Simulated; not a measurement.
**ThAs (Fm-3m): phonons at finite temperature**

Wanted: self-consistent phonon frequencies, thermal pressure and a stability verdict for ThAs.

Calculated with an electronic-structure code; DFT PBE, scalar-relativistic, plane waves, norm-conserving pseudopotentials (unnamed code's own file for Th).

## 1. The starting structure

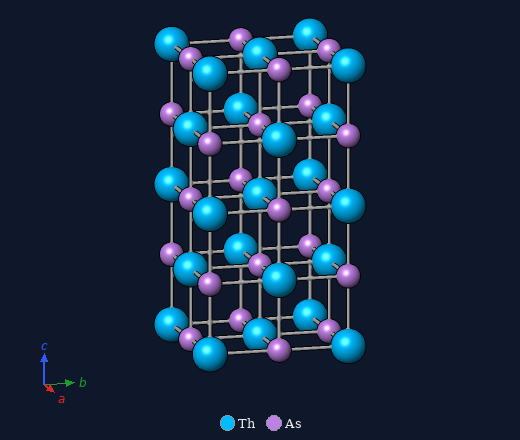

Start, viewed slightly off an axis; thorium blue, arsenic purple. 1×1×2 cells are drawn. This picture shows the conventional cell, with its axes. Some periodic images of atoms are drawn too.

As a file:

```cif
data_structure
_symmetry_space_group_name_H-M 'Fm-3m'
_symmetry_Int_Tables_number 225
_cell_length_a 5.9720
_cell_length_b 5.9720
_cell_length_c 5.9720
_cell_angle_alpha 90.000
_cell_angle_beta 90.000
_cell_angle_gamma 90.000
_cell_volume 212.99
loop_
_atom_site_label
_atom_site_type_symbol
_atom_site_symmetry_multiplicity
_atom_site_Wyckoff_symbol
_atom_site_fract_x
_atom_site_fract_y
_atom_site_fract_z
_atom_site_occupancy
Th1 Th 4 a 0.00000 0.00000 0.00000 1
As1 As 4 b 0.50000 0.00000 0.00000 1
```

## 2. A first coarse run

A cheap single point shows whether the cell is a metal or an insulator and how far it is from rest; that sets the k-mesh and the occupations of what follows.

Input file input.yaml:

```yaml
crystal:
  lattice:
    - [0.0, 2.986, 2.986]
    - [2.986, 0.0, 2.986]
    - [2.986, 2.986, 0.0]
  atoms:
    - { symbol: Th, position: [0.0, 0.0, 0.0] }
    - { symbol: As, position: [0.5, 0.5, 0.5] }
kpoints:
  mp_grid: { grid: [6, 6, 6] }
hamiltonian:
  xc: pbe
  pseudopotentials: { kind: nc, accuracy: standard }
scf:
  occupations: { method: gaussian, width: 0.1 }
  lower_state_search: "off"
output:
  forces: true
  stress: true
  eigenvalues: true
```

On the command line:

```console
$ dft run input.yaml --threads 18 --pin off --max-ram 92160MiB --backend cuda --events-out ev --progress --plain --runs-dir out --max-vram 78GiB
```

Numbers of over 12 decimals in the logs are rounded to 6 here.

The log of the run:

```text
Engine: dft, aarch64-unknown-linux-gnu
Pseudopotentials: kind: nc
Pseudopotential: Th, nc, valence charge 22, recommended cutoff 950 eV (normal), Th.nc.paw
Pseudopotential: As, nc, valence charge 15, recommended cutoff 1142.878222 eV (normal), As.nc.paw (PseudoDojo's, or run here from an input of PseudoDojo's; its table is named by hamiltonian.pseudopotentials.accuracy)
Functional definition: PBE
  parameter kappa = 0.804
  parameter beta = 0.066725
  exchange = pbe_x(kappa = kappa, mu = beta*pi^2/3)
  correlation = pbe_c(beta = beta)
device memory: the entry about to start is reckoned to put 1.8 GiB on a device that reports 145.7 GiB free (of which the cap on the GPU budget leaves the run 78.0 GiB)
GPU FFT provider: cuFFT
GPU libraries: cuBLAS 13.8.1, cuFFT 12.4.0, cuSOLVER 12.3.2
GPU matrix products: emulated (plane waves: as basis.precision tells), large ones in fixed point in workspaces of 1.00 GiB
Crystal: 2 atoms, lattice volume = 53.248 Å³
Basis set: ecut = 1142.878222 eV, 4645 PW (Γ), exchange–correlation on 96×96×96 points (8 copies of the dense FFT grid, shifted against one another)
Bands: 23, of which v1, the nominal top of the filled ones, is band 19 counted from 1 (18 counted from 0)
Symmetry: 48 space group operations
Space group: Fm-3m (ITA 225), of the structure as read, at distance tolerance 3.8e-5 Å
k-points: 16 of 216
Non-local potential: Th, projectors of the file, l = 0: 2, l = 1: 2, l = 2: 2, l = 3: 2
Non-local potential: As, projectors of the file, l = 0: 2, l = 1: 2, l = 2: 2
Initial density: superposition of atomic densities (chi_scale 0.1, normalization cell, long waves kept (reshape's long-wave potential 0.00 eV rms))
Initial wavefunctions: pseudopotential atomic-orbital guess
GPU buffer pool allocated for 110592 grid points (all kernels)
GPU transforms: local potential and band sums: pruned to the plane-wave sphere, on 45×48×48
Functional: x = pbe(κ = 0.804, μ = 0.219515), c = pbe(β = 0.066725)
SCF iter   1: F=—  HF=-7610.084296 eV  |F-HF|=—  |Δ(HF+E_count)|=         —  Δρ=6.00e-2  dr2=2.34e0  ethr=3.10e-3  ⟨swp⟩=6.1  Hψ=1588  notcnv=0
preconditioner: auto → none  [insulator: Δε(μ)=0.124 eV  Ē_g=10.574 eV  σ=0.100 eV  W_gap=0.62  n_scr=14 (ndim 8)  ℏωp=19.7 eV  f_vac=0.000  D(μ)=1.13/eV (n_scr^D=8)  ε∞_Penn≈4.5]
SCF iter   2: F=—  HF=-7609.466124 eV  |F-HF|=—  |Δ(HF+E_count)|=   6.18e-1  Δρ=2.43e-2  dr2=5.74e-1  ethr=3.10e-3  ⟨swp⟩=3.9  Hψ=915  notcnv=0
SCF iter   3: F=—  HF=-7609.294061 eV  |F-HF|=—  |Δ(HF+E_count)|=   1.72e-1  Δρ=1.07e-2  dr2=3.88e-2  ethr=1.55e-3  ⟨swp⟩=3.7  Hψ=760  notcnv=0
SCF iter   4: F=—  HF=-7609.286504 eV  |F-HF|=—  |Δ(HF+E_count)|=   7.56e-3  Δρ=2.44e-3  dr2=3.49e-3  ethr=1.05e-4  ⟨swp⟩=2.1  Hψ=684  notcnv=0
SCF iter   5: F=—  HF=-7609.285339 eV  |F-HF|=—  |Δ(HF+E_count)|=   1.17e-3  Δρ=6.35e-4  dr2=3.82e-4  ethr=9.43e-6  ⟨swp⟩=2.0  Hψ=602  notcnv=0
SCF iter   6: F=—  HF=-7609.285198 eV  |F-HF|=—  |Δ(HF+E_count)|=   1.41e-4  Δρ=2.31e-4  dr2=5.80e-5  ethr=1.03e-6  ⟨swp⟩=2.0  Hψ=502  notcnv=0
SCF iter   7: F=—  HF=-7609.286400 eV  |F-HF|=—  |Δ(HF+E_count)|=   1.20e-3  Δρ=2.77e-5  dr2=6.94e-7  ethr=1.57e-7  ⟨swp⟩=2.0  Hψ=507  notcnv=0
SCF iter   8: F=-7609.286400 eV  HF=-7609.286400 eV  |F-HF|=6.46e-11  |Δ(HF+E_count)|=   5.83e-8  Δρ=6.40e-6  dr2=2.36e-9  ethr=2.70e-10  ⟨swp⟩=11.6  Hψ=3044  notcnv=0
SCF 1 converged in 8 iterations: F = -7609.286400 eV  dr2 = 2.36e-9
SCF converged after 8 iterations
Free energy (F): -7609.286400 eV
Harris-Foulkes:  -7609.286400 eV  (|F-HF|=6.46e-11)
Internal energy: -7609.283235 eV  (E = F + TS)
E sigma→0 (E₀):  -7609.284817 eV
Entropy (-TS):   -0.003165 eV (-1.582 meV/atom)
Fermi energy:    16.094666 eV
--- Per-component energies (eV) ---
  E_band       = -827.845112
  E_kinetic    = 3752.313636
  E_local      = -5431.936470  (includes V_loc(G=0)·N_el)
  E_nonlocal   = -1812.157440
  E_hartree    = 1806.735476
  E_xc         = -1138.151552
  E_vxc        = -949.534773  (∫ρ·V_xc dr)
  E_ewald      = -4786.086885
  E_smearing   = -0.003165  (= −TS)
  E_closure    = -0.000000  (closes the sum)
  Σ components = -7609.286400   (vs F -7609.286400, Δ=0.00e0)
--- Forces (eV/Å), atoms counted from 1 ---
  atom   1  Th    -0.00000000    -0.00000000    -0.00000000
  atom   2  As    -0.00000000    -0.00000000    -0.00000000
  max |Σ_I F_I| component: 1.30e-22 eV/Å
--- Stress (GPa, compression-positive) ---
        2.164791      -0.000000       0.000000
        0.000000       2.164791      -0.000000
       -0.000000      -0.000000       2.164791
  P = ⅓ Tr σ = 2.1648 GPa (21.648 kbar)
--- Band table (eV; the first three rows and the last of 16) ---
  k-point 0: bands = [... 15 lower, 14.4224, 14.4224, 14.4224, 16.1547, 16.1547, 16.1547, 17.0730, 17.3167]
  k-point 1: bands = [... 15 lower, 13.1952, 13.7724, 13.7724, 16.0059, 16.4932, 16.4932, 17.6918, 17.7275]
  k-point 2: bands = [... 15 lower, 11.5426, 12.9393, 12.9393, 16.3582, 17.1400, 17.1400, 18.0149, 18.0149]
  k-point 15: bands = [... 15 lower, 12.8738, 13.6314, 13.7494, 15.7139, 17.2349, 17.7841, 17.8971, 17.9725]
```

Elapsed: 1.1 s, on 1 × NVIDIA GB200 with 18 threads of Arm Neoverse V2, shared host; peak memory 1.1 GiB.

This step gave:

```yaml
pressure: 2.165 GPa
volume_per_atom: 26.62 Å³/atom
gap_on_the_k_mesh: 0 eV
```

The start is under 2.2 GPa at this level and looks like a metal on this mesh.

## 3. The given cell once more, occupations Gaussian, smearing width 0.1 eV

The cell is kept at the size of the database entry and symmetry fixes every atom, so there is nothing to relax; the run only refines mesh or occupations.

Changes to input.yaml since step 2:

```diff
@@ -9,3 +9,3 @@
 kpoints:
-  mp_grid: { grid: [6, 6, 6] }
+  mp_grid: { grid: [12, 12, 12] }
 hamiltonian:
```

The mesh is denser.

The log of the run:

```text
[...]
GPU FFT provider: cuFFT
GPU libraries: cuBLAS 13.8.1, cuFFT 12.4.0, cuSOLVER 12.3.2
[...]
Crystal: 2 atoms, lattice volume = 53.248 Å³
Basis set: ecut = 1142.878222 eV, 4645 PW (Γ), exchange–correlation on 96×96×96 points (8 copies of the dense FFT grid, shifted against one another)
Bands: 23, of which v1, the nominal top of the filled ones, is band 19 counted from 1 (18 counted from 0)
Symmetry: 48 space group operations
[...]
k-points: 72 of 1728
[...]
GPU buffer pool allocated for 110592 grid points (all kernels)
[...]
SCF iter   1: F=—  HF=-7610.081528 eV  |F-HF|=—  |Δ(HF+E_count)|=         —  Δρ=5.99e-2  dr2=2.34e0  ethr=3.10e-3  ⟨swp⟩=6.3  Hψ=7211  notcnv=0
[...]
SCF iter   8: F=-7609.280204 eV  HF=-7609.280204 eV  |F-HF|=4.11e-9  |Δ(HF+E_count)|=   5.71e-8  Δρ=5.20e-6  dr2=9.27e-9  ethr=2.70e-10  ⟨swp⟩=10.0  Hψ=13041  notcnv=0
SCF 1 converged in 8 iterations: F = -7609.280204 eV  dr2 = 9.27e-9
SCF converged after 8 iterations
Free energy (F): -7609.280204 eV
[...]
Internal energy: -7609.275054 eV  (E = F + TS)
E sigma→0 (E₀):  -7609.277629 eV
Entropy (-TS):   -0.005150 eV (-2.575 meV/atom)
Fermi energy:    16.007741 eV
[...]
--- Stress (GPa, compression-positive) ---
        2.117034       0.000000      -0.000000
       -0.000000       2.117034       0.000000
       -0.000000      -0.000000       2.117034
  P = ⅓ Tr σ = 2.1170 GPa (21.170 kbar)
--- Band table (eV; the first three rows and the last of 72) ---
  k-point 0: bands = [... 15 lower, 14.4172, 14.4172, 14.4172, 16.1547, 16.1547, 16.1547, 17.0717, 17.3155]
  k-point 1: bands = [... 15 lower, 14.0211, 14.2118, 14.2118, 16.0760, 16.2491, 16.2491, 17.3002, 17.4632]
  k-point 2: bands = [... 15 lower, 13.1910, 13.7677, 13.7677, 16.0052, 16.4929, 16.4929, 17.6904, 17.7260]
  k-point 71: bands = [... 15 lower, 12.4449, 13.6306, 13.6306, 16.5548, 16.5548, 17.8384, 17.8384, 17.9968]
```

Run time: 1.5 s. Hardware: 1 × NVIDIA GB200 with 18 threads; peak memory 1 GiB; 3.3 s of CPU time.

This step gave:

```yaml
pressure: 2.117 GPa
```

The static pressure at this volume is 2.1 GPa, so this functional's own equilibrium cell is larger.

## 4. Single point at the given cell, occupations Methfessel-Paxton, smearing width 0.2 eV

The cell is kept at the size of the database entry and symmetry fixes every atom, so there is nothing to relax; the run only refines mesh or occupations.

Changes to input.yaml since step 3:

```diff
@@ -14,3 +14,3 @@
 scf:
-  occupations: { method: gaussian, width: 0.1 }
+  occupations: { method: methfessel_paxton, width: 0.2 }
   lower_state_search: "off"
```

The log of the run:

```text
[...]
GPU FFT provider: cuFFT
GPU libraries: cuBLAS 13.8.1, cuFFT 12.4.0, cuSOLVER 12.3.2
[...]
Crystal: 2 atoms, lattice volume = 53.248 Å³
Basis set: ecut = 1142.878222 eV, 4645 PW (Γ), exchange–correlation on 96×96×96 points (8 copies of the dense FFT grid, shifted against one another)
Bands: 23, of which v1, the nominal top of the filled ones, is band 19 counted from 1 (18 counted from 0)
Symmetry: 48 space group operations
[...]
k-points: 72 of 1728
[...]
GPU buffer pool allocated for 110592 grid points (all kernels)
[...]
SCF iter   1: F=—  HF=-7610.077449 eV  |F-HF|=—  |Δ(HF+E_count)|=         —  Δρ=6.00e-2  dr2=2.34e0  ethr=3.10e-3  ⟨swp⟩=5.5  Hψ=6891  notcnv=0
[...]
SCF iter   8: F=-7609.276868 eV  HF=-7609.276868 eV  |F-HF|=2.18e-9  |Δ(HF+E_count)|=   5.49e-8  S|Δr|=    0.00e0  Δρ=4.36e-6  dr2=6.28e-9  ethr=2.70e-10  ⟨swp⟩=10.0  Hψ=13161  notcnv=0
SCF 1 converged in 8 iterations: F = -7609.276868 eV  dr2 = 6.28e-9
SCF converged after 8 iterations
Stability not checked: this state was not tested for a lower state beside it, because cold or Methfessel-Paxton smearing, or corrected tetrahedra, fill the levels in a way that the test cannot read (fill_not_monotonic; see scf.lower_state_search)
Free energy (F): -7609.276868 eV
[...]
Internal energy: -7609.279449 eV  (E = F + TS)
E sigma→0 (E₀):  -7609.277513 eV
Entropy (-TS):   0.002581 eV (1.291 meV/atom)
Fermi energy:    16.000033 eV
[...]
--- Stress (GPa, compression-positive) ---
        2.102173      -0.000000       0.000000
       -0.000000       2.102173       0.000000
        0.000000       0.000000       2.102173
  P = ⅓ Tr σ = 2.1022 GPa (21.022 kbar)
--- Band table (eV; the first three rows and the last of 72) ---
  k-point 0: bands = [... 15 lower, 14.4170, 14.4170, 14.4170, 16.1544, 16.1544, 16.1544, 17.0706, 17.3151]
  k-point 1: bands = [... 15 lower, 14.0209, 14.2116, 14.2116, 16.0756, 16.2488, 16.2488, 17.2991, 17.4626]
  k-point 2: bands = [... 15 lower, 13.1909, 13.7676, 13.7676, 16.0048, 16.4925, 16.4925, 17.6892, 17.7250]
  k-point 71: bands = [... 15 lower, 12.4449, 13.6305, 13.6305, 16.5541, 16.5541, 17.8369, 17.8369, 17.9953]
```

Elapsed: 1.3 s, on 1 × NVIDIA GB200 with 18 threads; peak memory 1 GiB; 2.7 s of CPU time.

Numbers from this step:

| Item | Value |
| --- | --- |
| pressure | 2.102 GPa |

The static pressure at this volume is 2.1 GPa, so this functional's own equilibrium cell is larger.

(Part 1 of 2 ends here.)

[Logs are printed without paths, hosts, clocks, repeated set-up lines and the standing remarks that a program may print on its own settings, such as how far it seeks lower states.]

[Hosts, paths, dates, database ids (printed as entryN), source tags and the programs' standing remarks are cut or masked in the printed files.]

[A step with changed settings may run another functional than the one named; its input shows which.]
